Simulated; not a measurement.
# Single-point calculation, with input and output: PbO2

PbO2, computed with UKS PBE-D4/def2-TZVP.

The geometry comes from this level: r2SCAN-D4/def2-TZVP.

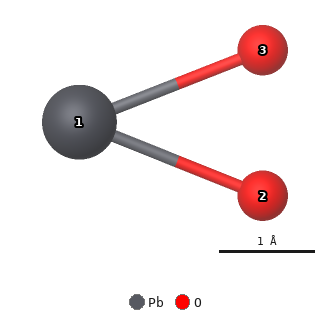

Fig. 1: The structure (ball-and-stick view, seen on its broad side; atoms are numbered from 1 in the order of the input). Sticks mark near contacts. Bond lengths as drawn: O–Pb 2.09 Å.

### Input
```yaml
crystal:
  periodic: [false, false, false]
  atoms:
    - {symbol: Pb, position_ang: [0.853681, 0.909671, -0.348011]}
    - {symbol: O, position_ang: [-0.646825, -0.527819, -0.556381]}
    - {symbol: O, position_ang: [-0.206855, -0.381853, 0.904392]}
basis:
  gaussian: {orbitals: def2-TZVP, initial_orbitals: start.molden}
magnetization: {spin_polarized: true, initial_magnetization: 0}
hamiltonian: {xc: pbe, dispersion: d4}
scf: {omitted_lower_state_checks: [starts]}
output: {orbitals: {seedname: orbitals}}
```

Run on 4 threads of Arm Neoverse V1, 23 GiB of memory available, shared host.

Run as:
```bash
dft run in.yaml --threads 4 --pin off --events-out ev --progress --plain --max-ram 3916MiB
```

### Output
```
Functional definition: PBE
  name "PBE"
  cite "Perdew, Burke & Ernzerhof, Phys. Rev. Lett. 77, 3865 (1996) doi:10.1103/PhysRevLett.77.3865"
  parent pbe
  parameter kappa = 0.804
  parameter beta = 0.06672455060314922
  exchange = pbe_x(kappa = kappa, mu = beta*pi^2/3)
  correlation = pbe_c(beta = beta)
these checks for a lower state are left out or cut short: starts
684 factors; their error is unknown
mean field evaluation 1: about -9338.5410 eV, gradient 6.2e0 eV
mean field evaluation 2: about -9338.6573 eV, gradient 1.3e-1 eV
mean field evaluation 4: about -9338.6493 eV, gradient 5.5e-4 eV
mean field evaluation 8: about -9338.6493 eV, gradient 2.1e-5 eV
mean field -9338.64934304 eV, -343.1890333928 hartree, gradient 2.1e-5 eV, S^2 0.000000; 0 other end points of the search recorded, 0 dependent functions left out
reference -9338.64938071 eV, -343.1890347771 hartree; 19, 19 occupied and 93, 93 virtual orbitals, 684 factors
Total energy: -9338.70396129 eV, -343.1910405764 hartree
Checks for a lower state left out: starts
```

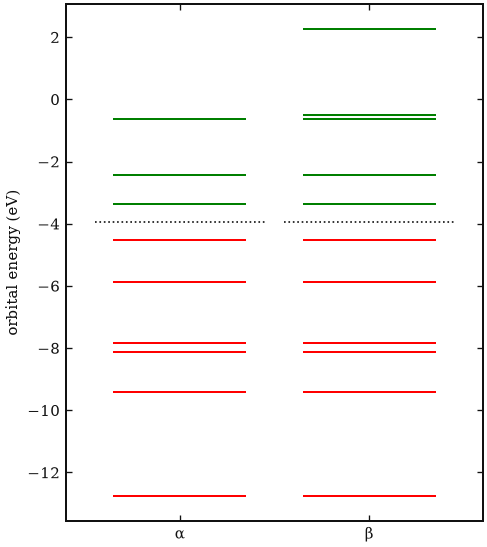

Fig. 2: Orbital energies near the frontier for α and β spins; the dotted line parts filled from empty levels, and levels within 0.02 eV of each other stand side by side. α: highest filled −4.51 eV, lowest empty −3.36 eV, 1.15 eV apart; β: highest filled −4.51 eV, lowest empty −3.36 eV, 1.15 eV apart.

### Results in brief

| quantity | value |
| --- | --- |
| outcome | converged |
| total energy | −9338.7040 eV |
| mean-field energy | −9338.6494 eV |
| dispersion energy | −0.0546 eV |
| SCF solution under orbital rotations | stable |
| HOMO | −4.51 eV |
| LUMO | −3.36 eV |
| wall time | 0.95 s (CPU time 3.2 s) |
| peak memory | 0.27 GiB |
